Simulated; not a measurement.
**Geometry relaxation, with input and output: Si2H8O2 (part 1 of 2)**

The run: geometry relaxation of Si2H8O2. Method and program: RKS PBE0-D4/def2-TZVP.

The geometry is a transition state displaced along its imaginary mode. The reaction was set up to form Si1–O7 and H2–H6 and to break Si1–H2 and H6–O7 (atoms counted from 1 in the order of the input); sticks are drawn by distance alone. Figures and captions count atoms from 1; the log counts them from 0 in places.

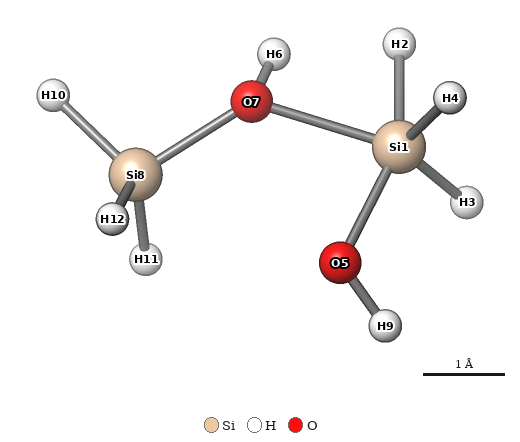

Fig. 1: The starting structure (ball-and-stick view, seen at a tilt; atoms are numbered from 1 in the order of the input). Bond lengths as drawn: H–O 0.88 to 0.97 Å, H–Si 1.46 to 1.55 Å and O–Si 1.71 to 1.92 Å.

## Key numbers

| quantity | value |
| --- | --- |
| outcome | converged |
| total energy | −19972.7165 eV |
| mean-field energy | −19972.5249 eV |
| dispersion energy | −0.1916 eV |
| SCF solution under orbital rotations | stable |
| largest force (length of the vector) at the end | 0.001 eV/Å |
| dipole moment | 1.16 D |
| hardware | 4 threads of Arm Neoverse V1, 23 GiB of memory available, shared host |
| wall time | 51 s (CPU time 3.2 min) |
| peak memory | 0.46 GiB |

## The input
```yaml
crystal:
  periodic: [false, false, false]
  atoms:
    - {symbol: Si, position_ang: [-0.310224, -0.318816, 1.376450]}
    - {symbol: H, position_ang: [1.128368, -0.101822, 1.918429]}
    - {symbol: H, position_ang: [-0.218584, -1.764994, 1.760635]}
    - {symbol: H, position_ang: [-0.962644, 0.630496, 2.275082]}
    - {symbol: O, position_ang: [-1.472083, -0.540598, 0.100660]}
    - {symbol: H, position_ang: [1.318424, 0.539346, 0.484541]}
    - {symbol: O, position_ang: [0.598512, 0.661526, 0.000789]}
    - {symbol: Si, position_ang: [0.485508, 0.558552, -1.702908]}
    - {symbol: H, position_ang: [-2.046977, -1.309427, 0.236579]}
    - {symbol: H, position_ang: [1.680046, 1.288919, -2.185147]}
    - {symbol: H, position_ang: [0.555170, -0.858847, -2.119480]}
    - {symbol: H, position_ang: [-0.755617, 1.215665, -2.145530]}
basis:
  gaussian: {orbitals: def2-TZVP}
hamiltonian: {xc: pbe0, dispersion: d4}
relax: {f_tol: 0.005, max_steps: 200}
```

Launched with:
```bash
dft run in.yaml --threads 4 --pin off --events-out ev --progress --plain --max-ram 9574MiB
```

## Log
```
Functional definition: PBE0
  name "PBE0"
  cite "Adamo & Barone, J. Chem. Phys. 110, 6158 (1999) doi:10.1063/1.478522"
  cite "Perdew, Burke & Ernzerhof, Phys. Rev. Lett. 77, 3865 (1996) doi:10.1103/PhysRevLett.77.3865"
  parent pbe
  parameter a = 0.25
  parameter kappa = 0.804
  parameter beta = 0.06672455060314922
  exchange = (1 - a)*pbe_x(kappa = kappa, mu = beta*pi^2/3) + a*exact_x
  correlation = pbe_c(beta = beta)
1190 factors; their error is unknown
mean field evaluation 1: about -19964.0600 eV, gradient 6.7e1 eV
mean field evaluation 2: about -19951.4360 eV, gradient 1.1e2 eV
mean field evaluation 4: about -19970.9861 eV, gradient 4.8e0 eV
mean field evaluation 8: about -19971.0228 eV, gradient 3.2e-2 eV
mean field evaluation 16: about -19971.0959 eV, gradient 1.2e-5 eV
mean field -19971.09589845 eV, -733.9242373730 hartree, gradient 1.2e-5 eV, S^2 0.000000; 0 other end points of the search recorded, 0 dependent functions left out
the calculation of the forces begins
reference -19971.09593389 eV, -733.9242386753 hartree; 26, 26 occupied and 158, 158 virtual orbitals, 1190 factors
relax step   1: F+E_penalty+E_count = -19971.30372971 eV  Δ(F+E_penalty+E_count) = +0.000e0 eV  max|allowed force component| = 5.924e0 eV/Å  Δτ_max = 0.0000 Å  (27 SCF iters, accepted)
these checks for a lower state are left out or cut short: starts, cluster_reference, orbital_swaps, neighbouring_geometries, increment
1190 factors; their error is unknown
mean field -19971.56293236 eV, -733.9414005527 hartree, gradient 6.5e-6 eV, S^2 0.000000; 0 other end points of the search recorded, 0 dependent functions left out
[... from here on the field's lines of each further geometry are left out, up to the last ...]
relax step   2: F+E_penalty+E_count = -19971.77166251 eV  Δ(F+E_penalty+E_count) = -4.679e-1 eV  max|allowed force component| = 7.446e-1 eV/Å  Δτ_max = 0.1602 Å  (29 SCF iters, accepted)
relax step   3: F+E_penalty+E_count = -19971.97244202 eV  Δ(F+E_penalty+E_count) = -2.008e-1 eV  max|allowed force component| = 6.494e-1 eV/Å  Δτ_max = 0.1997 Å  (30 SCF iters, accepted)
relax step   4: F+E_penalty+E_count = -19972.14791316 eV  Δ(F+E_penalty+E_count) = -1.755e-1 eV  max|allowed force component| = 6.761e-1 eV/Å  Δτ_max = 0.1953 Å  (30 SCF iters, accepted)
relax step   5: F+E_penalty+E_count = -19972.33995612 eV  Δ(F+E_penalty+E_count) = -1.920e-1 eV  max|allowed force component| = 6.627e-1 eV/Å  Δτ_max = 0.1943 Å  (29 SCF iters, accepted)
relax step   6: F+E_penalty+E_count = -19972.49807957 eV  Δ(F+E_penalty+E_count) = -1.581e-1 eV  max|allowed force component| = 4.042e-1 eV/Å  Δτ_max = 0.1954 Å  (28 SCF iters, accepted)
relax step   7: F+E_penalty+E_count = -19972.62924835 eV  Δ(F+E_penalty+E_count) = -1.312e-1 eV  max|allowed force component| = 3.260e-1 eV/Å  Δτ_max = 0.1998 Å  (29 SCF iters, accepted)
relax step   8: F+E_penalty+E_count = -19972.69811198 eV  Δ(F+E_penalty+E_count) = -6.886e-2 eV  max|allowed force component| = 1.785e-1 eV/Å  Δτ_max = 0.2000 Å  (28 SCF iters, accepted)
relax step   9: F+E_penalty+E_count = -19972.70870106 eV  Δ(F+E_penalty+E_count) = -1.059e-2 eV  max|allowed force component| = 1.716e-1 eV/Å  Δτ_max = 0.1196 Å  (29 SCF iters, accepted)
relax step  10: F+E_penalty+E_count = -19972.71390146 eV  Δ(F+E_penalty+E_count) = -5.200e-3 eV  max|allowed force component| = 1.027e-1 eV/Å  Δτ_max = 0.0387 Å  (30 SCF iters, accepted)
relax step  11: F+E_penalty+E_count = -19972.71584833 eV  Δ(F+E_penalty+E_count) = -1.947e-3 eV  max|allowed force component| = 2.468e-2 eV/Å  Δτ_max = 0.0924 Å  (28 SCF iters, accepted)
relax step  12: F+E_penalty+E_count = -19972.71618521 eV  Δ(F+E_penalty+E_count) = -3.369e-4 eV  max|allowed force component| = 5.885e-3 eV/Å  Δτ_max = 0.0169 Å  (29 SCF iters, accepted)
relax step  13: F+E_penalty+E_count = -19972.71633432 eV  Δ(F+E_penalty+E_count) = -1.491e-4 eV  max|allowed force component| = 2.540e-3 eV/Å  Δτ_max = 0.0178 Å  (29 SCF iters, accepted)
relax step  14: F+E_penalty+E_count = -19972.71611179 eV  Δ(F+E_penalty+E_count) = +2.225e-4 eV  max|allowed force component| = 1.503e-1 eV/Å  Δτ_max = 0.0360 Å  (29 SCF iters, rejected (line search))
relax step  15: F+E_penalty+E_count = -19972.71640895 eV  Δ(F+E_penalty+E_count) = -7.463e-5 eV  max|allowed force component| = 8.943e-3 eV/Å  Δτ_max = 0.0175 Å  (29 SCF iters, accepted)
relax step  16: F+E_penalty+E_count = -19972.71642519 eV  Δ(F+E_penalty+E_count) = -1.625e-5 eV  max|allowed force component| = 2.309e-2 eV/Å  Δτ_max = 0.0105 Å  (29 SCF iters, accepted)
relax step  17: F+E_penalty+E_count = -19972.71644230 eV  Δ(F+E_penalty+E_count) = -1.711e-5 eV  max|allowed force component| = 1.822e-2 eV/Å  Δτ_max = 0.0028 Å  (22 SCF iters, accepted)
the calculation of the forces begins
reference -19972.52488918 eV, -733.9767518139 hartree; 26, 26 occupied and 158, 158 virtual orbitals, 1190 factors
relax step  18: F+E_penalty+E_count = -19972.71646031 eV  Δ(F+E_penalty+E_count) = -1.801e-5 eV  max|allowed force component| = 4.488e-4 eV/Å  Δτ_max = 0.0046 Å  (30 SCF iters, accepted)
```

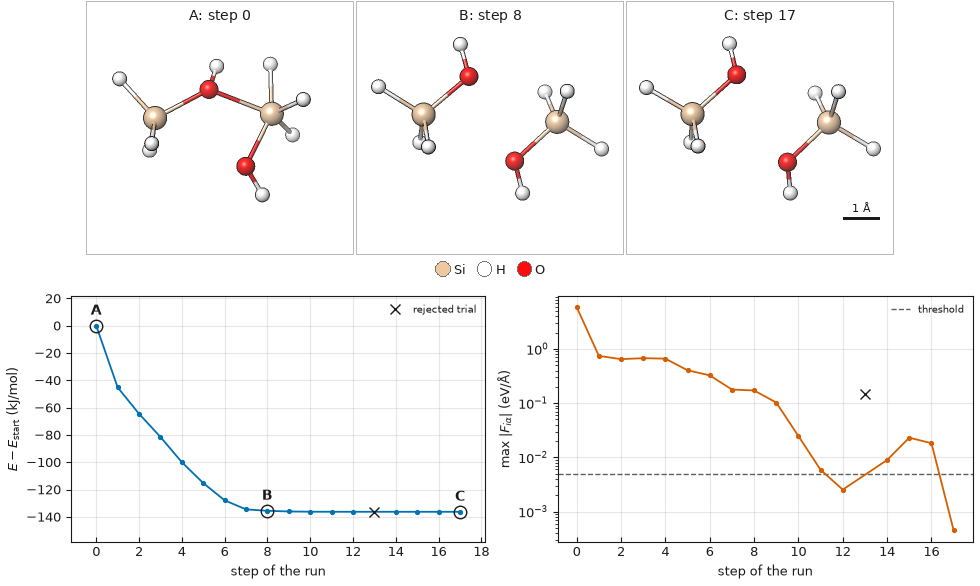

Fig. 2: Frames of the relaxation (ball-and-stick view, seen at a tilt) above the curves, on which the letters mark them (the first geometry is step 0 here and step 1 in the log).

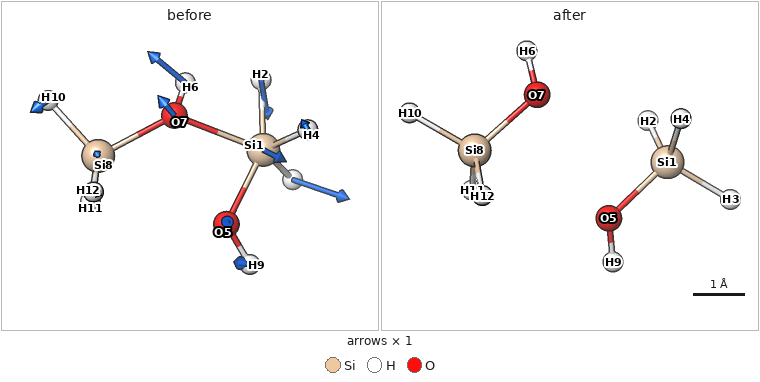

Fig. 3: Before (left) and after (right) the relaxation, at one scale (ball-and-stick view, seen at a tilt). The blue arrows give the displacements, at true length. After 17 geometry steps the energy has fallen by 136.3 kJ/mol. The largest force component goes from 5.9 to 0.00045 eV/Å. The line search rejected the trial step at point 13 (counted from 0) and went back. H3 moves most after the best rigid fit: 1.41 Å. Largest moves by element: H 1.41 Å, O 0.57 Å, Si 0.56 Å. Among the contacts that change: Si1–O7 1.918 → 2.988 Å, Si1–O5 1.740 → 1.656 Å, H6–O7 0.876 → 0.957 Å, Si1–H2 1.553 → 1.485 Å. Bonds break: Si1–O7 (1.92 → 2.99 Å). Among the angles that change: H2–Si1–O5 153.2° → 112.4°, H2–Si1–H3 89.4° → 107.4°, H2–Si1–H4 96.2° → 110.6°. (Atoms are counted from 1 in the order of the input.)

```
1190 factors; their error is unknown
mean field -19972.52485236 eV, -733.9767504607 hartree, gradient 6.9e-5 eV, S^2 0.000000; 1 other end points of the search recorded, 0 dependent functions left out
the calculation of the forces begins
reference -19972.52488918 eV, -733.9767518139 hartree; 26, 26 occupied and 158, 158 virtual orbitals, 1190 factors
Total energy: -19972.71649713 eV, -733.9837932762 hartree
Atom 0 at    -0.558593    -0.678679     1.730938 Å, force     0.000335     0.000430    -0.000091 eV/Å
Atom 1 at     0.870729    -1.081073     1.768887 Å, force    -0.000114    -0.000388    -0.000026 eV/Å
Atom 2 at    -1.310995    -1.620653     2.610939 Å, force    -0.000086    -0.000006     0.000095 eV/Å
Atom 3 at    -0.723413     0.699411     2.239471 Å, force     0.000008    -0.000191    -0.000118 eV/Å
Atom 4 at    -1.201176    -0.770542     0.207069 Å, force    -0.000233     0.000042     0.000318 eV/Å
Atom 5 at     1.802504     1.369493     0.009219 Å, force    -0.000107     0.000131    -0.000094 eV/Å
Atom 6 at     0.895370     1.116625    -0.163501 Å, force    -0.000053     0.000288     0.000134 eV/Å
Atom 7 at     0.529710     0.715154    -1.728349 Å, force    -0.000284    -0.000092     0.000159 eV/Å
Atom 8 at    -1.612798    -1.601704    -0.030288 Å, force     0.000320     0.000128    -0.000449 eV/Å
Atom 9 at     1.448959     1.469212    -2.630611 Å, force     0.000017    -0.000100    -0.000072 eV/Å
Atom 10 at     0.724936    -0.731378    -2.003712 Å, force    -0.000021    -0.000149     0.000020 eV/Å
Atom 11 at    -0.865333     1.114135    -2.009963 Å, force     0.000218    -0.000093     0.000123 eV/Å
Dipole moment:     0.156947    -0.182550    -0.021781 e Å
```

## Trajectory as extended XYZ (Å, eV, eV/Å), 18 frames, from step=1 to step=18
```
12
Properties=species:S:1:pos:R:3:forces:R:3 step=1 energy=-19971.30373
Si   -0.3102   -0.3188    1.3764   -0.6302  -0.9324  -0.2476
H     1.1284   -0.1018    1.9184    0.0728  -0.0401   0.0900
H    -0.2186   -1.7650    1.7606   -0.3462  -0.0722   0.2023
H    -0.9626    0.6305    2.2751   -0.3216   0.1789   0.2930
O    -1.4721   -0.5406    0.1007    0.2291  -0.2138   0.3312
H     1.3184    0.5393    0.4845    5.9243  -0.3242   2.9170
O     0.5985    0.6615    0.0008   -5.3392   1.0301  -3.8574
Si    0.4855    0.5586   -1.7029   -0.1038  -0.2026   0.1814
H    -2.0470   -1.3094    0.2366    0.4456   0.4760  -0.0272
H     1.6800    1.2889   -2.1851    0.0377   0.0246  -0.0104
H     0.5552   -0.8588   -2.1195    0.0148   0.0404   0.0169
H    -0.7556    1.2157   -2.1455    0.0165   0.0354   0.1109
12
Properties=species:S:1:pos:R:3:forces:R:3 step=2 energy=-19971.77166
Si   -0.2881   -0.3357    1.3879   -0.5754  -0.5861   0.0044
H     1.1411   -0.1476    1.9781   -0.1195  -0.0660  -0.2394
H    -0.3522   -1.7818    1.8256   -0.1316   0.1413   0.0883
H    -1.0046    0.6000    2.2810   -0.0618   0.0845   0.0665
O    -1.3766   -0.5124    0.0534    0.1953  -0.1925   0.1577
H     1.4390    0.6442    0.4738    0.7446   0.3370  -0.2838
O     0.6144    0.6786   -0.0139   -0.1318   0.2131  -0.0018
Si    0.4431    0.5370   -1.7067   -0.0837  -0.1019   0.3088
H    -1.9556   -1.2734    0.1481    0.1183   0.1272   0.0021
H     1.6262    1.2713   -2.2178    0.0178   0.0081  -0.0669
H     0.5226   -0.8824   -2.1088   -0.0031   0.0261  -0.0324
H    -0.8093    1.2023   -2.1006    0.0310   0.0090  -0.0036
12
Properties=species:S:1:pos:R:3:forces:R:3 step=3 energy=-19971.97244
Si   -0.2896   -0.3563    1.4058   -0.3800  -0.6494   0.1494
H     1.1314   -0.2723    1.9919   -0.1369  -0.0532  -0.2710
H    -0.5190   -1.7592    1.9333   -0.1505   0.1770   0.1176
H    -1.0035    0.6560    2.2185    0.0054   0.0823  -0.0086
O    -1.2645   -0.5746    0.0000    0.2764  -0.0052   0.1398
H     1.5365    0.7649    0.4230   -0.1318   0.1795  -0.5194
O     0.6632    0.6988    0.0099    0.4459   0.2858   0.2530
Si    0.4109    0.5406   -1.6689   -0.0163  -0.1036   0.0839
H    -1.8747   -1.3098    0.0824    0.0914   0.0240  -0.0051
H     1.5680    1.2695   -2.2625   -0.0234  -0.0011   0.0508
H     0.4862   -0.8714   -2.0992    0.0114   0.0397   0.0026
H    -0.8451    1.2138   -2.0341    0.0084   0.0241   0.0069
12
Properties=species:S:1:pos:R:3:forces:R:3 step=4 energy=-19972.14791
Si   -0.3006   -0.4098    1.4351   -0.3950  -0.1146   0.3190
H     1.1230   -0.3601    1.9421   -0.0506  -0.2918  -0.1130
H    -0.6755   -1.7474    2.0494   -0.0927   0.2292   0.0280
H    -0.9808    0.6907    2.1785    0.0986  -0.0833  -0.0609
O    -1.1769   -0.6157   -0.0187    0.2057  -0.1927   0.1629
H     1.5970    0.8733    0.3494   -0.6048   0.0067  -0.4750
O     0.6927    0.7269    0.0201    0.6761   0.4008   0.0352
Si    0.3843    0.5385   -1.6447    0.2013   0.0786   0.2247
H    -1.8127   -1.3317    0.0368    0.0661   0.0024  -0.0597
H     1.5326    1.2736   -2.2540   -0.0362  -0.0006  -0.0211
H     0.4817   -0.8648   -2.0900   -0.0240  -0.0123  -0.0287
H    -0.8651    1.2266   -2.0039   -0.0446  -0.0223  -0.0116
```
